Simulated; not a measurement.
# V_Al in AlN (P6_3mc), charge +1, part 2 of 2

How does the lattice of AlN (P6_3mc) respond to V_Al at charge +1, and which states lie at the filling edge? The model is a cell of 72 host atoms with 1 Al taken out.

Plane-wave PAW DFT, r2SCAN; relaxation and single points of a defect supercell at fixed charge in a uniform background.

So far: The structure; Relaxing the atoms, r2SCAN.

## 2. Relaxing the atoms, r2SCAN (continued)

Level of this step: plane-wave PAW DFT, r2SCAN; relaxation of all atoms of a defect supercell at fixed charge in a uniform background; PAW set soft_1.

The steps of the relaxation:

| step | energy less that of the first step (eV) | largest force component (eV/Å) |
| --- | --- | --- |
| 1 | 0.0000 | 1.9826 |
| 2 | -2.1680 | 0.9323 |
| 3 | -2.8005 | 0.0933 |
| 4 | -2.8079 | 0.0337 |
| 5 | -2.8082 | 0.0102 |

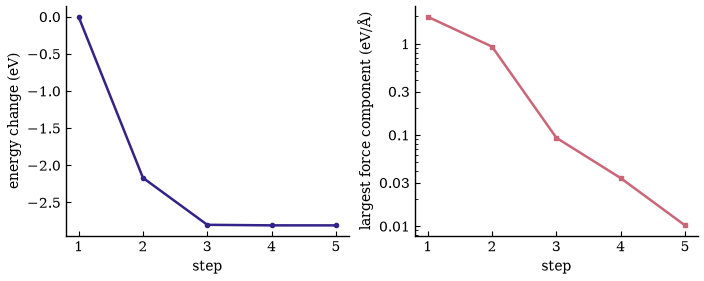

Energy and largest force along the relaxation.

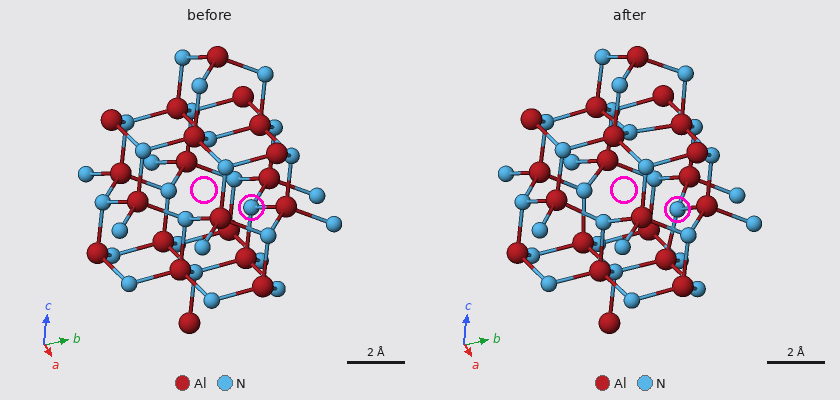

Before and after: the atoms that start within 5 Å of the centre. N42, which moves most, is ringed if it is among them. A ring with no atom in it marks the empty centre.

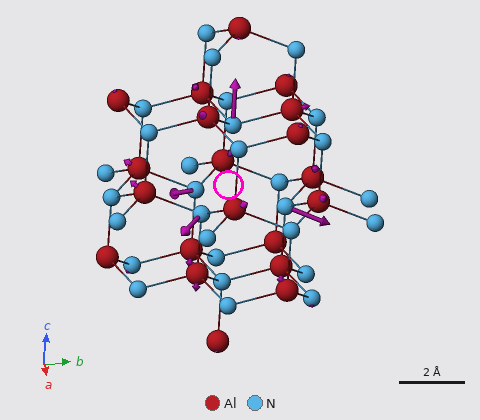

Displacements in the relaxation from the typed sites near the centre, exaggerated, the mean shift taken out; the longest in the cell stands for 0.25 Å. A ring marks the centre wherever it is empty.

The atoms that moved most (Å, from the sites as typed, ahead of the random displacement, the mean shift of all atoms taken out):

| atom | dx | dy | dz | length |
| --- | --- | --- | --- | --- |
| N42 | -0.001 | 0.233 | -0.081 | 0.247 |
| N11 | -0.202 | -0.114 | -0.081 | 0.246 |
| N39 | 0.006 | -0.004 | 0.244 | 0.244 |
| N34 | 0.184 | -0.106 | -0.071 | 0.224 |
| Al40 | 0.000 | 0.003 | -0.059 | 0.059 |
| Al9 | -0.003 | -0.002 | -0.058 | 0.058 |
| Al36 | 0.047 | -0.027 | 0.018 | 0.057 |
| Al10 | -0.034 | 0.036 | 0.027 | 0.056 |

The largest force component ends at 0.0102 eV/Å, within the tolerance of 0.02 eV/Å. The energy fell by 2.81 eV, counted from the randomly displaced start.

Neighbours of the ideal centre at the end:

| atom | distance (Å) |
| --- | --- |
| N34 | 2.111 |
| N42 | 2.133 |
| N11 | 2.136 |
| N39 | 2.144 |
| N35 | 3.075 |
| Al44 | 3.109 |
| Al13 | 3.111 |
| Al33 | 3.112 |
| Al36 | 3.114 |
| Al40 | 3.116 |
| Al9 | 3.118 |
| Al57 | 3.137 |
| Al26 | 3.138 |
| Al41 | 3.140 |
| Al65 | 3.141 |
| Al10 | 3.142 |

## 3. Levels and charges at this geometry

Defect states can disperse in a cell of this size, so the energy is taken again at a 2×2×2 shifted mesh, on the relaxed structure. This run also reports how far each state near the gap is spread, and the spin density at the nuclei.

The sampling is now a 2×2×2 shifted mesh.

Input file qp1_M2.point/input.yaml:

```yaml
crystal:
  checkpoint: "../qp1_M2.relax.run"
  host: checkpoint
total_charge: 1
basis:
  ecutwfc: 500
  xc_grid: 2
hamiltonian:
  xc: r2scan
  pseudopotentials: { kind: paw, paw: { folder: soft_1 } }
kpoints:
  mp_grid: { grid: [2, 2, 2], shift: [0.5, 0.5, 0.5] }
magnetization:
  spin_polarized: true
  initial_magnetization: 2
  spin_locking: { lock_magnetization: hard }
scf:
  occupations: { method: fermi_dirac, width: 0.01 }
  max_iter: 100
output:
  forces: true
  eigenvalues: true
  charged_corrections:
    epsilon: [4.49, 4.49, 4.72]
    static_epsilon: [8.15, 8.15, 9.65]
    defect_position: [0.444444, 0.555556, 0.499602]
  eigenstates: { localisation: true }
  populations: true
  efg: {}
checkpoint:
  read: "../qp1_M2.relax.run"
  write: "../qp1_M2.point.run"
  compress: false
  write_wavefunctions: false
  write_every: 100000
```

The run is started by

```sh
$ dft run input.yaml --threads 4 --pin off --max-ram 15073MiB --backend cpu --events-out ev --progress --plain --runs-dir out
```

Numbers of over 12 decimals in the logs are rounded to 6 here.

The log of the run:

```text
[...]
crystal.checkpoint: the structure is that of <dir>, a `relax` run, at its step 5: its result, under r2scan at a charge of 1 e; 71 atoms read, 0 with a starting moment; crystal.structure_sha256 for this input is
[...]
Crystal: 71 atoms, lattice volume = 748.907 Å³
Basis set: ecut = 500 eV, 18913 PW (Γ), exchange–correlation on 144×144×150 points (8 copies of the dense FFT grid, shifted against one another)
Bands: 214, of which v1, the nominal top of the filled ones, is band 142 counted from 1 (141 counted from 0)
Symmetry: 1 space group operations
[...]
k-points: 4 of 8 (time reversal used)
[...]
Stability of the state it starts from, as read at its close in the collinear treatment: not read, because the mixer in use, unlike msr1, does not test its closes by its own steps (another_mixer); its run was given moments
Starting moments: Σ|m| = 2 μB on 71 of 71 sites; this step starts from the density that it was given
[...]
SCF iter   8: F=-32882.710086 eV  HF=-32882.710086 eV  |F-HF|=2.50e-8  |Δ(HF+E_count)|=   2.13e-7  Δρ=2.37e-6 (↑2.37e-6 ↓2.25e-6)  dr2=8.08e-8  dr2_τ=1.72e-9  dr2_m=3.83e-9  M=2.000 μB ∫|m|=4.097 μB  ethr=3.52e-11  ⟨swp⟩=7.2  Hψ=7672  notcnv=0
SCF 1 converged in 8 iterations: F = -32882.710086 eV  dr2 = 8.08e-8
[...]
this state was not tested for a lower state beside it, because the mixer in use, unlike msr1, does not test its closes by its own steps (another_mixer; see scf.mixing.algorithm and scf.lower_state_search)
SCF converged after 8 iterations
Magnetization: 2.0000 μB (143.0000 up, 141.0000 down)
Absolute magnetization: 4.1052 μB (∫|ρ↑−ρ↓|, with the PAW one-centre terms)
[...]
Per-site moments (μB) at R_I (Å): [(8.350111955029799e-5, 0.776678), (-0.00059655, 0.769831), (0.00114803, 0.769831), [... 68 left out ...]
Free energy (F): -32882.710086 eV
[...]
Internal energy: -32882.710086 eV  (E = F + TS)
E sigma→0 (E₀):  -32882.710086 eV
Fermi energy:    6.901044 (↑ 7.169721, ↓ 6.898344) eV
[...]
--- Forces (eV/Å), atoms counted from 1 ---
  atom   1  Al     0.02274381    -0.01891068    -0.01882191
  atom   2  Al    -0.00066734     0.02089155    -0.00416708
  [... 8 atoms left out ...]
  atom  11  N      0.00661666    -0.01245291    -0.00729211
  [... 1 atom left out ...]
  atom  13  Al     0.02701144    -0.01524601    -0.00893423
  [... 19 atoms left out ...]
  atom  33  Al     0.03312907    -0.01627305    -0.03787762
  atom  34  N      0.05812165    -0.03298147     0.02294900
  atom  35  N     -0.03766999     0.02788422     0.01733814
  atom  36  Al     0.03891629    -0.01341391    -0.02661891
  [... 2 atoms left out ...]
  atom  39  N     -0.02744241     0.01947718     0.04081676
  atom  40  Al     0.03136981    -0.00697649    -0.00741224
  [... 1 atom left out ...]
  atom  42  N      0.00094608    -0.00632807    -0.00238100
  [... 1 atom left out ...]
  atom  44  Al     0.03107932    -0.01442576    -0.01981285
  [... 27 atoms left out ...]
  max |Σ_I F_I| component: 1.35e-2 eV/Å
--- PAW observables at the nuclei: V_zz in 10²¹ V/m², potentials from the cell's mean, atoms counted from 1 ---
  [... 20 lines on atoms farther from the defect left out ...]
  atom  11  N  V_zz =   +10.902007   η = 0.0158   by run symmetry: allowed
            electrostatic potential = -515.440220 V   contact ρ = 1413.914183 e/Å³   contact ρ_s (e/Å³): all electrons +0.802079, valence +1.681881
  [... 2 lines on atoms farther from the defect left out ...]
  atom  13  Al V_zz =    +1.215001   η = 0.1672   by run symmetry: allowed
[...]
atom  33  Al V_zz =    +1.316207   η = 0.2682   by run symmetry: allowed
[...]
atom  34  N  V_zz =   +11.541600   η = 0.0175   by run symmetry: allowed
[...]
atom  35  N  V_zz =    +0.434999   η = 0.0932   by run symmetry: allowed
[...]
atom  36  Al V_zz =    +1.143690   η = 0.0674   by run symmetry: allowed
[...]
atom  39  N  V_zz =   +10.527586   η = 0.0012   by run symmetry: allowed
[...]
atom  40  Al V_zz =    +1.266040   η = 0.1601   by run symmetry: allowed
[...]
atom  42  N  V_zz =   +10.901612   η = 0.0157   by run symmetry: allowed
[...]
atom  44  Al V_zz =    +1.204877   η = 0.1645   by run symmetry: allowed
[...]
F Makov-Payne    = n/a  (the rows are of the electrons' constant alone; dft place-levels tells what screens the charge)
[...]
--- Band table (eV; the first three rows and the last of 8) ---
[...]
[... further k-points left out ...]
--- Löwdin populations: 71 sites ---
  site symbol       q [e]    m [muB]
     0     Al      1.8515    -0.0002
     1     Al      1.8502    -0.0157
  [... 8 atoms left out ...]
    10      N      5.7213     0.8771
  [... 1 atom left out ...]
    12     Al      1.8498    -0.0205
  [... 19 atoms left out ...]
    32     Al      1.8479     0.0145
    33      N      5.7156    -0.8420
    34      N      6.0553     0.0168
    35     Al      1.8491    -0.0187
  [... 2 atoms left out ...]
    38      N      5.7334     0.8464
    39     Al      1.8477    -0.0169
  [... 1 atom left out ...]
    41      N      5.7213     0.8770
  [... 1 atom left out ...]
    43     Al      1.8498    -0.0205
  [... 27 atoms left out ...]
  spilling = 0.008266 (of n_electrons = 284.000000)
```

It took 2.5 min on 4 threads of Arm Neoverse V2, shared host; peak memory 4.4 GiB; 9.4 min of CPU time.

In the SCF lines HF is the Harris–Foulkes energy and dr2 the Hartree energy of the density residual, in eV; the loop may stop once dr2 is under the threshold and the program's other checks hold. Hψ counts applications of the Hamiltonian.

Under r2SCAN at a 2×2×2 shifted mesh the largest force component on this structure is 0.06 eV/Å.

States next to the filling edge at the first k-point, on the run's own zero (eigenstates.tsv). The participation number counts the atoms that a state is spread over, of 71; bands count from 0.

| spin | band | energy (eV) | occupation | participation | largest share on | share |
| --- | --- | --- | --- | --- | --- | --- |
| down | 135 | 6.081 | 1.00 | 39.4 | N38 | 0.05 |
| down | 136 | 6.108 | 1.00 | 39.6 | N54 | 0.04 |
| down | 137 | 6.221 | 1.00 | 40.1 | N42 | 0.04 |
| down | 138 | 6.267 | 1.00 | 41.7 | N31 | 0.04 |
| down | 139 | 6.312 | 1.00 | 40.3 | N23 | 0.04 |
| down | 140 | 6.401 | 1.00 | 40.9 | N50 | 0.04 |
| down | 141 | 7.575 | 0.00 | 6.4 | N39 | 0.31 |
| down | 142 | 8.034 | 0.00 | 3.7 | N11 | 0.37 |
| down | 143 | 8.318 | 0.00 | 5.1 | N39 | 0.36 |
| down | 144 | 12.694 | 0.00 | 61.6 | Al18 | 0.03 |
| down | 145 | 12.762 | 0.00 | 59.9 | Al44 | 0.03 |
| up | 137 | 6.051 | 1.00 | 39.5 | N38 | 0.05 |
| up | 138 | 6.067 | 1.00 | 40.2 | N20 | 0.04 |
| up | 139 | 6.222 | 1.00 | 38.2 | N54 | 0.05 |
| up | 140 | 6.257 | 1.00 | 39.3 | N4 | 0.05 |
| up | 141 | 6.296 | 1.00 | 37.7 | N28 | 0.04 |
| up | 142 | 6.396 | 1.00 | 43.8 | N70 | 0.03 |
| up | 143 | 7.948 | 0.00 | 2.1 | N34 | 0.69 |
| up | 144 | 12.675 | 0.00 | 62.0 | Al18 | 0.03 |
| up | 145 | 12.724 | 0.00 | 60.7 | Al52 | 0.03 |
| up | 146 | 12.852 | 0.00 | 65.6 | N71 | 0.02 |
| up | 147 | 12.923 | 0.00 | 61.0 | Al18 | 0.03 |

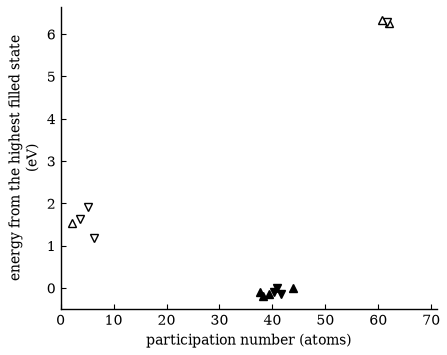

States next to the filling edge at the first k-point: energy against spread. Filled marks are occupied, open marks empty; triangles up and down are the spins.

Under r2SCAN at the first k-point of a 2×2×2 shifted mesh, the highest filled state is spin down, spread over 41 of 71 atoms, and the lowest empty one, 1.17 eV above it, is spin down, spread over 6 of 71 atoms.

Löwdin populations of the atoms near the centre, and their excess over far atoms of the same element, which can also hold differences between inequivalent host sites (the log counts sites from 0):

| atom | distance from the centre (Å) | electrons | excess |
| --- | --- | --- | --- |
| N34 | 2.11 | 5.716 | -0.342 |
| N42 | 2.13 | 5.721 | -0.336 |
| N11 | 2.14 | 5.721 | -0.336 |
| N39 | 2.14 | 5.733 | -0.324 |
| N35 | 3.07 | 6.055 | -0.002 |
| Al44 | 3.11 | 1.850 | -0.004 |
| Al13 | 3.11 | 1.850 | -0.004 |
| Al33 | 3.11 | 1.848 | -0.006 |

The largest moments in the atoms' spheres: N42 0.58, N11 0.58, N39 0.56, N34 -0.55, N50 0.07, N38 0.04 μB.

Isotropic hyperfine couplings from the contact spin densities (Fermi contact term with core polarisation, no dipolar part), the largest:

| atom | isotope | distance from the centre (Å) | contact spin density (e/Å³) | A (MHz) |
| --- | --- | --- | --- | --- |
| N11 | 14N | 2.14 | 0.802 | 19.2 |
| N42 | 14N | 2.13 | 0.801 | 19.2 |
| Al41 | 27Al | 3.14 | -0.214 | -18.5 |
| Al10 | 27Al | 3.14 | -0.214 | -18.4 |
| N39 | 14N | 2.14 | 0.750 | 18.0 |
| Al57 | 27Al | 3.14 | 0.207 | 17.9 |
| Al26 | 27Al | 3.14 | 0.207 | 17.9 |
| N34 | 14N | 2.11 | -0.734 | -17.6 |
| Al36 | 27Al | 3.11 | -0.184 | -15.9 |
| Al13 | 27Al | 3.11 | -0.180 | -15.5 |

From the caveats of place-levels on the r2SCAN run of this state at a 2×2×2 shifted mesh, each cut to its opening words:

- charge +1 (2 μB): its alignment with the host at atomic sites is doubtful: the mean over the far sites moves by -0.0580 eV from their farther parts to their nearer, more than [...]
- charge +1 (2 μB): its displacements don't fall off away from the defect: farther atoms stand 0.011 Å off the host's places
- charge +1 (2 μB): flagged: stability check not made

## 4. Summary of results

* charge: +1
* total moment: 2.00 μB, locked in the input
* energy gained in the first finished relaxation of this state as set up: 2.81 eV, from the randomly displaced start
* largest displacement from the ideal sites: 0.25 Å
* atoms nearest to the centre: N 2.11, N 2.13, N 2.14, N 2.14, N 3.07, Al 3.11, Al 3.11, Al 3.11, Al 3.11, Al 3.12, Al 3.12, Al 3.14, Al 3.14, Al 3.14 Å
* correction by place-levels, image charge and alignment (r2SCAN): -0.04 eV
* highest filled state at the first k-point: spin down, spread over 41 of 71 atoms
* lowest empty state at the first k-point: 1.17 eV above it, spin down, spread over 6 of 71 atoms
* largest moment in an atom's sphere: 0.58 μB on N42; 3 others come within a tenth of that
* largest contact hyperfine coupling: 19.2 MHz (14N, N11)

What this shows: At charge +1 the cell relaxes by 2.81 eV from its start (a figure that depends in part on that start) in its first finished relaxation; after the last one (r2SCAN) atoms stand up to 0.25 Å from the ideal sites; at the first k-point the highest filled state is spread over 41 of 71 atoms and the lowest empty one lies 1.17 eV above it. place-levels (r2SCAN) holds charge +1 at 2 μB (lowest) and 0 μB (1.31 eV over the lowest), and puts (+1/0) at 0.30 eV above the valence top, with a gap of 4.88 eV. The energy fell by 2.808 eV from the randomly displaced start; against the sites as typed, N42 ends farthest off, by 0.25 Å, once the mean shift is taken out. Against a neutral run at the same places, place-levels reads the difference in charge as narrow (1.49 Å where it is widest against the cell, wide from 1.72 Å); the carrier so read can be that of either run. What this leaves open: r2SCAN makes the gap too small and tends to spread out bound carriers.

[Logs are printed without paths, hosts, clocks, repeated set-up lines and the standing remarks that a program may print on its own settings, such as how far it seeks lower states.]

[Hosts, paths, dates, database ids (printed as entryN), source tags and the programs' standing remarks are cut or masked in the printed files.]

[A defect's name tells the site on which it was built; relaxed atoms can leave that site.]

[For some hosts the program warned that the k-mesh of the response run may be too coarse for force constants and the static dielectric constant; such warnings are not shown here.]
